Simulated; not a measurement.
# Photoemission and inverse photoemission of PbSe

PbSe, orthorhombic, space group Cmcm (No. 63); a = 4.310 Å, b = 12.268 Å and c = 4.450 Å. Calculated with the LDA functional (a plane-wave cutoff of 420 eV and 8 × 8 × 6 k-points); the density of states was taken on 10 × 10 × 10 k-points. Each shell's density of states is weighted with its atomic cross section and broadened (Gaussian of 0.3 eV, Lorentzian of 0.1 eV growing by 0.05 eV per eV of depth). The inverse spectrum is the broadened density of empty states without matrix elements.

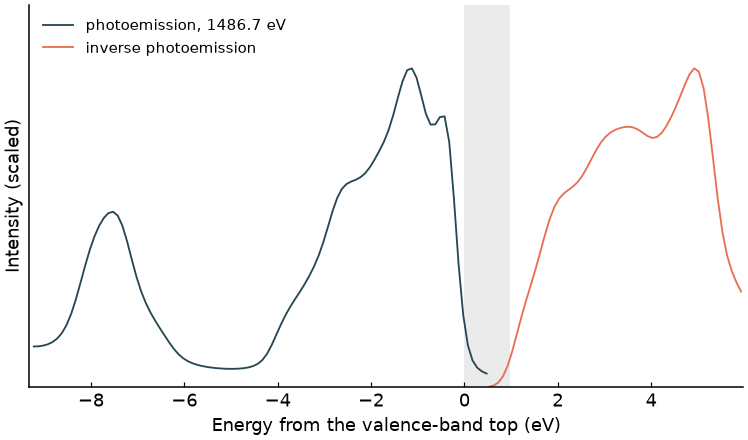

The levels leave a gap of 1.0 eV (shaded). Read at a tenth of each curve's maximum in the plot, the two spectra stand 0.9 eV apart: the photoemission edge reaches 0.1 eV into the gap, where the tails of deeper lines add a background. By the density of states the highest filled states are mostly Se 4p (77 %) with Pb 6p (11 %); the lowest empty ones are mainly Pb 6p (73 %) with Se 4p (15 %).

LDA as a rule gives too small a gap. Spin–orbit coupling is left out. It splits the 6p states of Pb by over 1 eV, which narrows such gaps, often by several tenths of an eV. The Pb 5d level splits in two as well. PbSe normally takes another structure (Fm3̄m).

Cost of the run (SCF, fields at the nuclei and DOS, LDA, PbSe, 4 atoms, k-mesh 8×8×6, cutoff 420 eV, dense mesh 10×10×10): 9.4 s of wall time on 8 threads of Arm Neoverse V1, shared host.
